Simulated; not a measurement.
## Ti2O: single-point calculation

The run: single-point calculation of Ti2O (9 atoms in the cell). Method and program: DFT r2SCAN, scalar-relativistic, plane waves, PAW, no spin polarisation.

The structure derives from a Materials Project entry. It belongs to a series of runs on one base structure; here: all atoms moved at random (sigma 0.3 A a component), cell strained at random (sigma 0.05). Figures and captions count atoms from 1; the log counts them from 0 in places.

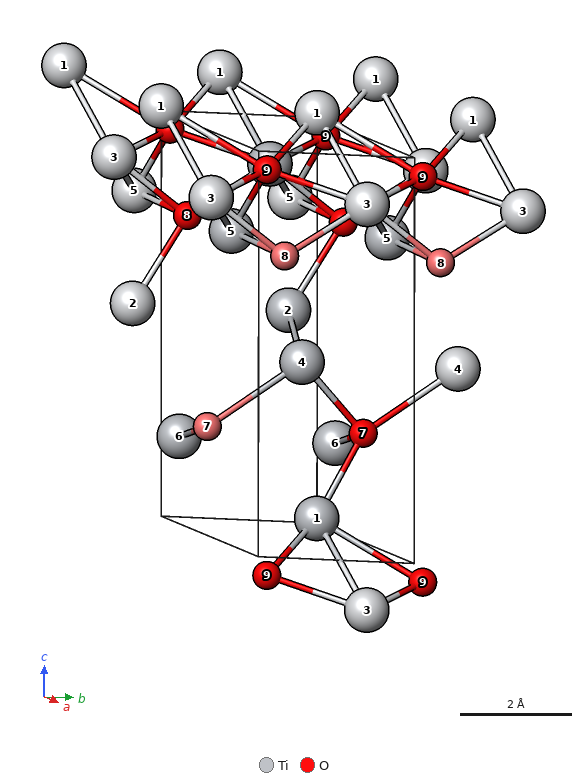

*The structure (ball-and-stick view of the cell of the calculation, seen slightly off an axis; neighbours outside the cell are drawn fainter; atoms are numbered from 1 in the order of the input). An atom can appear more than once, as a periodic image.*

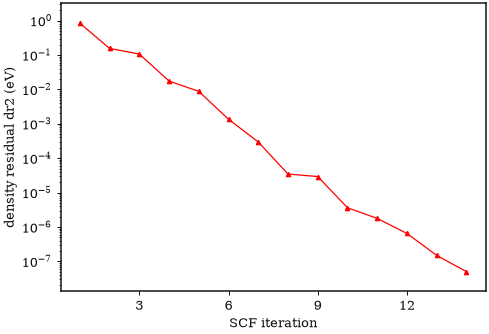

*Convergence of the self-consistent field: density residual dr2 against the SCF iteration.*

The residual falls at every step.

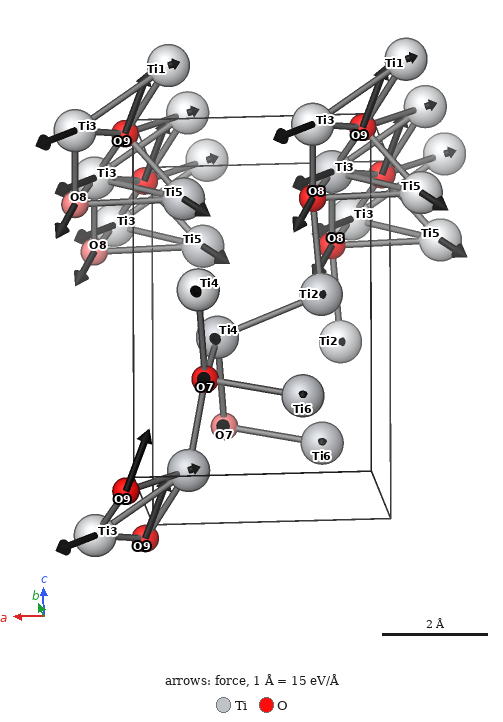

*Forces on the atoms as black arrows (ball-and-stick view of the cell of the calculation, seen at an oblique angle; neighbours outside the cell are drawn fainter; atoms are numbered from 1 in the order of the input).*

The largest act on O9 (19.34 eV/Å); Ti3 (17.45 eV/Å); O8 (12.43 eV/Å); Ti5 (10.30 eV/Å). The geometry is not a stationary point of this energy.

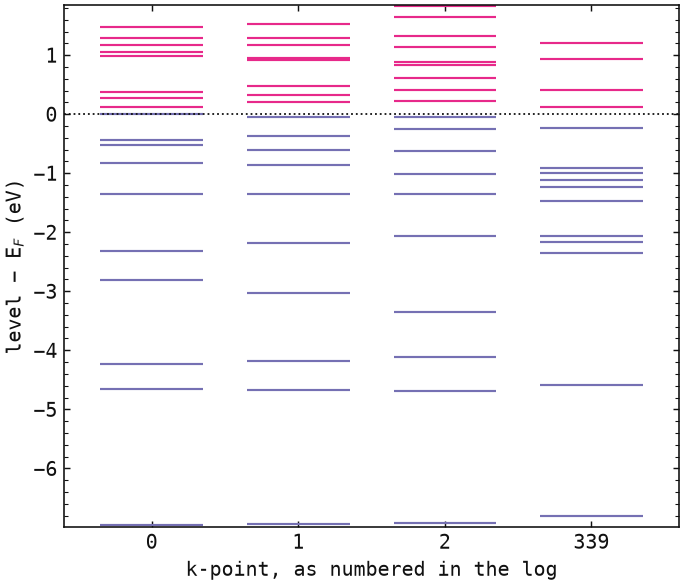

*Kohn–Sham levels near the Fermi level (dotted) at the few k-points that the log prints; levels within 0.02 eV of each other stand side by side.*

The system is metallic on the full mesh.

The input and output of the run follow.

The input
```yaml
crystal:
  lattice:
    - [4.5688688282, 0.1355058418, 0.0918212345]
    - [0.0844939281, 3.011893615, -0.1403464143]
    - [-0.1206183919, -0.3986655191, 7.4715240337]
  atoms:
    - { symbol: Ti, position: [0.8102277353, 0.4924866016, 0.0836159808] }
    - { symbol: Ti, position: [0.2358100806, 0.6686567501, 0.542571579] }
    - { symbol: Ti, position: [0.1972963664, 0.5728605813, 0.8977880109] }
    - { symbol: Ti, position: [0.688934672, 0.473501268, 0.4565145276] }
    - { symbol: Ti, position: [0.7910421633, -0.0441066856, 0.7813861185] }
    - { symbol: Ti, position: [0.2929055652, -0.0671442995, 0.224969013] }
    - { symbol: O, position: [0.7103665493, -0.1472057961, 0.2895994782] }
    - { symbol: O, position: [0.2433495977, 0.0151331687, 0.7660234882] }
    - { symbol: O, position: [0.0300672703, 0.0358184116, -0.0424681962] }
basis:
  ecutwfc: 500
kpoints:
  mp_grid: { grid: [8, 14, 6] }
hamiltonian:
  xc: r2scan
scf:
  occupations: { method: gaussian, width: 0.15 }
output:
  forces: true
  stress: true
  eigenvalues: true
```

Command:
```bash
dft run input.yaml --threads 2 --pin off --max-ram 5120MiB --backend cpu --events-out ev --progress --plain --runs-dir out
```

Output
```
Engine: dft, x86_64-unknown-linux-gnu
Pseudopotentials: kind: paw
Pseudopotential: Ti, paw, valence charge 12, recommended cutoff 500 eV (meta_gga), Ti.paw
Pseudopotential: O, paw, valence charge 6, recommended cutoff 500 eV (meta_gga), O.paw
Functional definition: r2SCAN
  parameter k0 = 0.174
  parameter k1 = 0.065
  parameter a1 = 4.9479
  exchange = r2scan_x(k0 = k0, k1 = k1, a1 = a1)
  correlation = r2scan_c
Crystal: 9 atoms, lattice volume = 102.507 Å³
Basis set: ecut = 500 eV, 2623 PW (Γ), exchange–correlation on 144×96×240 points (64 copies of the dense FFT grid, shifted against one another)
Bands: 54, of which v1, the nominal top of the filled ones, is band 45 counted from 1 (44 counted from 0)
Symmetry: 1 space group operations
Space group: P1 (ITA 1), of the structure as read, at distance tolerance 4.7e-5 Å
k-points: 340 of 672 (time reversal used)
Non-local potential: Ti, projectors of the file, l = 0: 3, l = 1: 2, l = 2: 3, l = 3: 1
Non-local potential: O, projectors of the file, l = 0: 2, l = 1: 2, l = 2: 1
PAW form: soft (Blöchl's): semilocal exchange-correlation on the pseudo side does not see the compensation charge
PAW frozen core: Ti, regenerated for the run's functional (the file was generated under x = pbe(κ = 0.804, μ = 0.2195149727645171), c = pbe(β = 0.06672455060314922))
PAW frozen core: O, regenerated for the run's functional (the file was generated under x = pbe(κ = 0.804, μ = 0.2195149727645171), c = pbe(β = 0.06672455060314922))
PAW one-centre angular grid: Ti, 590 points (default); XC on 160 Gauss nodes
PAW one-centre angular grid: O, 302 points (default); XC on 160 Gauss nodes
Initial density: superposition of atomic densities (neutral atoms: chi_scale 0, normalization atom), corrected by the library's trained network
Initial wavefunctions: pseudopotential atomic-orbital guess
Functional: x = r2scan, c = r2scan; τ floored in thin density (d = 2e-4 eV/Å³)
SCF iter   1: F=—  HF=-16727.964767 eV  |F-HF|=—  |Δ(HF+E_count)|=         —  Δρ=2.44e-2  dr2=8.37e-1  dr2_τ=7.97e-1  ethr=1.77e-3  ⟨swp⟩=6.7  Hψ=73144  notcnv=0
preconditioner: auto → Kerker (q_TF=auto, 2.670 Å⁻¹)  [metal: Δε(μ)=0.005 eV  Ē_g=8.361 eV  σ=0.150 eV  W_gap=0.02  n_scr=34 (ndim 8)  ℏωp=23.5 eV  f_vac=0.000  D(μ)=4.90/eV (n_scr^D=50)]
SCF iter   2: F=—  HF=-16728.485962 eV  |F-HF|=—  |Δ(HF+E_count)|=   5.21e-1  Δρ=1.23e-2  dr2=1.55e-1  dr2_τ=1.57e-2  ethr=9.30e-4  ⟨swp⟩=3.1  Hψ=38824  notcnv=0  defer=733
SCF iter   3: F=—  HF=-16728.489598 eV  |F-HF|=—  |Δ(HF+E_count)|=   3.64e-3  Δρ=7.61e-3  dr2=1.06e-1  dr2_τ=4.85e-3  ethr=1.72e-4  ⟨swp⟩=2.0  Hψ=23649  notcnv=0  defer=733
SCF iter   4: F=—  HF=-16728.488966 eV  |F-HF|=—  |Δ(HF+E_count)|=   6.32e-4  Δρ=3.41e-3  dr2=1.74e-2  dr2_τ=9.35e-4  ethr=1.17e-4  ⟨swp⟩=2.0  Hψ=20327  notcnv=0  defer=733
SCF iter   5: F=—  HF=-16728.490893 eV  |F-HF|=—  |Δ(HF+E_count)|=   1.93e-3  Δρ=2.34e-3  dr2=8.74e-3  dr2_τ=5.52e-4  ethr=1.93e-5  ⟨swp⟩=2.0  Hψ=22415  notcnv=0  defer=733
SCF iter   6: F=—  HF=-16728.490292 eV  |F-HF|=—  |Δ(HF+E_count)|=   6.02e-4  Δρ=7.77e-4  dr2=1.35e-3  dr2_τ=4.47e-5  ethr=9.71e-6  ⟨swp⟩=2.0  Hψ=21049  notcnv=0  defer=732
SCF iter   7: F=—  HF=-16728.490280 eV  |F-HF|=—  |Δ(HF+E_count)|=   1.14e-5  Δρ=4.51e-4  dr2=2.96e-4  dr2_τ=2.05e-5  ethr=1.50e-6  ⟨swp⟩=2.0  Hψ=22291  notcnv=0  defer=732
SCF iter   8: F=—  HF=-16728.490271 eV  |F-HF|=—  |Δ(HF+E_count)|=   8.96e-6  Δρ=1.77e-4  dr2=3.45e-5  dr2_τ=2.62e-6  ethr=3.28e-7  ⟨swp⟩=2.0  Hψ=23200  notcnv=0  defer=732
SCF iter   9: F=—  HF=-16728.490274 eV  |F-HF|=—  |Δ(HF+E_count)|=   2.63e-6  Δρ=1.19e-4  dr2=2.92e-5  dr2_τ=1.35e-6  ethr=3.83e-8  ⟨swp⟩=2.0  Hψ=23634  notcnv=0  defer=732
SCF iter  10: F=—  HF=-16728.490274 eV  |F-HF|=—  |Δ(HF+E_count)|=   2.22e-7  Δρ=5.41e-5  dr2=3.62e-6  dr2_τ=2.59e-7  ethr=3.25e-8  ⟨swp⟩=2.0  Hψ=20538  notcnv=0  defer=732
SCF iter  11: F=—  HF=-16728.490274 eV  |F-HF|=—  |Δ(HF+E_count)|=   5.08e-7  Δρ=2.98e-5  dr2=1.77e-6  dr2_τ=9.72e-8  ethr=4.02e-9  ⟨swp⟩=2.0  Hψ=23712  notcnv=0  defer=732
SCF iter  12: F=—  HF=-16728.490274 eV  |F-HF|=—  |Δ(HF+E_count)|=   2.25e-8  Δρ=1.63e-5  dr2=6.49e-7  dr2_τ=2.50e-8  ethr=1.97e-9  ⟨swp⟩=2.0  Hψ=20485  notcnv=0  defer=732
SCF iter  13: F=—  HF=-16728.490274 eV  |F-HF|=—  |Δ(HF+E_count)|=   2.18e-9  Δρ=8.15e-6  dr2=1.49e-7  dr2_τ=6.75e-9  ethr=7.21e-10  ⟨swp⟩=2.0  Hψ=21492  notcnv=0  defer=732
SCF iter  14: F=-16728.490274 eV  HF=-16728.490274 eV  |F-HF|=3.81e-8  |Δ(HF+E_count)|=   1.00e-8  Δρ=5.15e-6  dr2=5.03e-8  dr2_τ=2.60e-9  ethr=1.11e-10  ⟨swp⟩=11.2  Hψ=64681  notcnv=0
SCF 1 converged in 14 iterations: F = -16728.490274 eV  dr2 = 5.03e-8
  greatest PAW one-centre occupation: 1.008 electrons in one spin orbital (limit 2), on the Ti atom at site 2 (counted from 0), in its partial waves of l = 1
SCF converged after 14 iterations
Free energy (F): -16728.490274 eV
Harris-Foulkes:  -16728.490274 eV  (|F-HF|=3.81e-8)
Internal energy: -16728.432367 eV  (E = F + TS)
E sigma→0 (E₀):  -16728.461321 eV
Entropy (-TS):   -0.057907 eV (-6.434 meV/atom)
Fermi energy:    16.317296 eV
--- Per-component energies (eV) ---
  E_band       = -785.992827
  E_kinetic    = 2241.535656
  E_local      = -6054.995780  (includes V_loc(G=0)·N_el)
  E_nonlocal   = 198.694492
  E_hartree    = 2553.029766
  E_xc         = -794.481063
  E_vxc        = -1138.824816  (∫ρ·V_xc dr)
  E_paw        = -6836.183491  (= ΣΔE_a)
  E_vpaw       = -1214.690257  (= ΣTr[D̂ρ^β])
  E_aug_tail   = 0.003791  (compensation charges beyond the density's cutoff)
  E_vtau       = 76.225480  (kinetic-family band-sum trace: ∫τ·v_τ [+ j·A + Jᵃ·Aᵃ] dr)
  E_ewald      = -8034.419172
  E_core_change = -1.616566  (= ΣΔE_core)
  E_smearing   = -0.057907  (= −TS)
  E_closure    = 0.000000  (closes the sum)
  Σ components = -16728.490274   (vs F -16728.490274, Δ=0.00e0)
--- Forces (eV/Å), atoms counted from 1 ---
  atom   1  Ti    -3.54220756     0.54695030     0.70295174
  atom   2  Ti    -1.40754789    -1.30424631     0.31896098
  atom   3  Ti    12.68223655   -11.97980814     0.42696588
  atom   4  Ti     2.01290280    -3.38888955     0.14516261
  atom   5  Ti    -7.89316001     1.47685868    -6.45618956
  atom   6  Ti    -0.32465574     1.76777873     0.87468105
  atom   7  O      0.64426526     4.52519330    -1.43155920
  atom   8  O      5.64152826     1.65138320   -10.94660194
  atom   9  O     -7.81331496     6.70488504    16.36581962
  max |Σ_I F_I| component: 1.91e-4 eV/Å
--- Stress (GPa, compression-positive) ---
       50.072917     -17.536201     -18.917106
      -17.536200      64.788727      11.730668
      -18.917105      11.730667      76.623281
  P = ⅓ Tr σ = 63.8283 GPa (638.283 kbar)
--- Band table (eV; the first three rows and the last of 340) ---
  k-point 0: bands = ["-43.1449", "-42.8765", "-42.7997", "-42.7495", "-42.6198", "-42.3285", "-19.9552", "-19.1829", "-18.8544", "-18.7389", "-18.5323", "-18.3399", "-18.2853", "-18.1675", "-18.0799", "-17.9399", "-17.8833", "-17.7828", "-17.7284", "-17.6577", "-17.5726", "-17.5100", "-17.3900", "-16.8746", "-8.2765", "-5.8149", "-4.6231", "5.0007", "6.5015", "6.8258", "8.4664", "8.8056", "9.0084", "9.0895", "9.3532", "11.6642", "12.0787", "13.5019", "14.0075", "14.9677", "15.4858", "15.7930", "15.8762", "16.3186", "16.4395", "16.5933", "16.6979", "17.3066", "17.3744", "17.4831", "17.6011", "17.7912", "18.1770", "18.2216"]
  k-point 1: bands = ["-43.1437", "-42.8823", "-42.7967", "-42.7473", "-42.6204", "-42.3286", "-19.9578", "-19.1841", "-18.8671", "-18.7302", "-18.5187", "-18.3558", "-18.2687", "-18.1752", "-18.0683", "-17.9277", "-17.8824", "-17.7810", "-17.7299", "-17.6730", "-17.5717", "-17.5185", "-17.3910", "-16.8754", "-8.2740", "-5.8179", "-4.6216", "4.9949", "6.5010", "6.8224", "8.4791", "8.8106", "9.0166", "9.0878", "9.3669", "11.6434", "12.1280", "13.2857", "14.1298", "14.9616", "15.4495", "15.7159", "15.9503", "16.2619", "16.5286", "16.6439", "16.7893", "17.2314", "17.2722", "17.4968", "17.6137", "17.8489", "18.2038", "18.2833"]
  k-point 2: bands = ["-43.1413", "-42.8927", "-42.7921", "-42.7425", "-42.6215", "-42.3289", "-19.9629", "-19.1863", "-18.8897", "-18.7154", "-18.4840", "-18.3831", "-18.2534", "-18.1888", "-18.0356", "-17.9086", "-17.8745", "-17.7740", "-17.7360", "-17.7079", "-17.5690", "-17.5395", "-17.3921", "-16.8769", "-8.2692", "-5.8239", "-4.6187", "4.9832", "6.4990", "6.8175", "8.5019", "8.8211", "9.0308", "9.0860", "9.3963", "11.6296", "12.2105", "12.9675", "14.2453", "14.9634", "15.3107", "15.6875", "16.0711", "16.2751", "16.5468", "16.7301", "16.9353", "17.1451", "17.1927", "17.4481", "17.6444", "17.9602", "18.1415", "18.3424"]
  k-point 339: bands = ["-42.9998", "-42.8524", "-42.8025", "-42.6867", "-42.6036", "-42.3545", "-20.7306", "-19.2161", "-18.9407", "-18.6394", "-18.5596", "-18.4183", "-18.3290", "-18.2680", "-18.1220", "-18.0904", "-17.9679", "-17.9377", "-17.8159", "-17.7436", "-17.6220", "-17.5923", "-17.4156", "-17.0921", "-6.4504", "-5.5342", "-5.4015", "5.6912", "6.6686", "7.1835", "8.2383", "8.5874", "8.9206", "9.0075", "9.5149", "11.7267", "13.9708", "14.1537", "14.2477", "14.8415", "15.0814", "15.2082", "15.3151", "15.4130", "16.0886", "16.4405", "16.7181", "17.2564", "17.5160", "18.1719", "18.4642", "18.6217", "18.7473", "19.0103"]
```

Key numbers

- outcome: converged
- space group (tolerance 0.01 Å): P1 (1)
- electrons treated: 90
- free energy: −16728.4903 eV
- Fermi energy: 16.317 eV
- gap on the k-point mesh: none (metallic)
- pressure: 63.83 GPa
- largest force (length of the vector): 19.335 eV/Å
- hardware: 2 threads of Oxide Virtual Turin-like (Zen 5), 32 GiB of memory available, shared host
- wall time: 3.5 min (CPU time 6.7 min)
- peak memory: 1.8 GiB

Notes

The cell is under a pressure of 64 GPa at this level, so it is not at its equilibrium volume.
